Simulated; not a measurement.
# CaSi₂: zone-centre modes as displacements

CaSi₂, trigonal, space group R3̄m (No. 166). Drawn are three of the zone-centre modes. The arrows give direction and relative size of each atom's displacement. Modes computed with PBEsol by linear response (a plane-wave cutoff of 420 eV and 15 × 15 × 15 k-points), at the computed lattice constants.

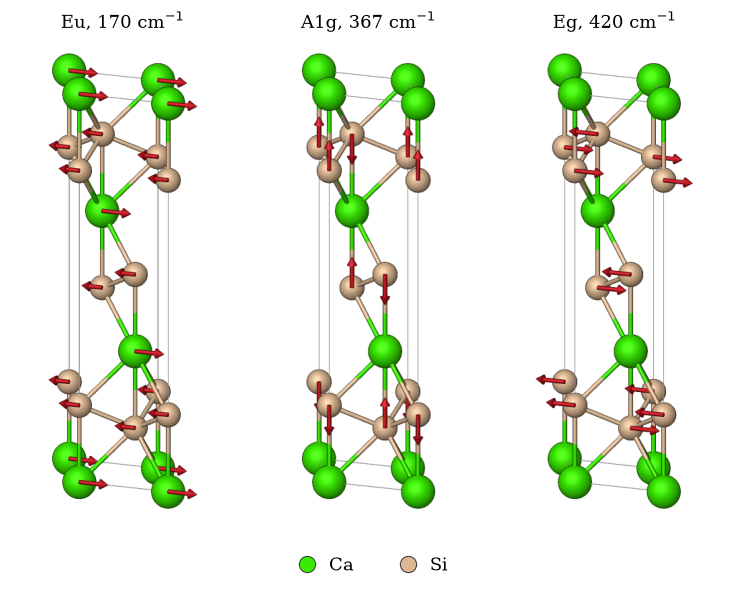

The Eu mode at 170 cm⁻¹ is twofold, so the motion can also point elsewhere; in it Ca has 58 % of the kinetic energy. The A1g mode at 367 cm⁻¹: only Si atoms move. The Eg mode at 420 cm⁻¹ is twofold, so the motion can also point elsewhere; in it the Ca atom stays at rest and the Si atoms move.

Cost of the run (DFPT phonons, PBEsol, CaSi2, 3 atoms, k-mesh 15×15×15, cutoff 420 eV): 1.7 min of wall time on 8 threads of Arm Neoverse N1, shared host.
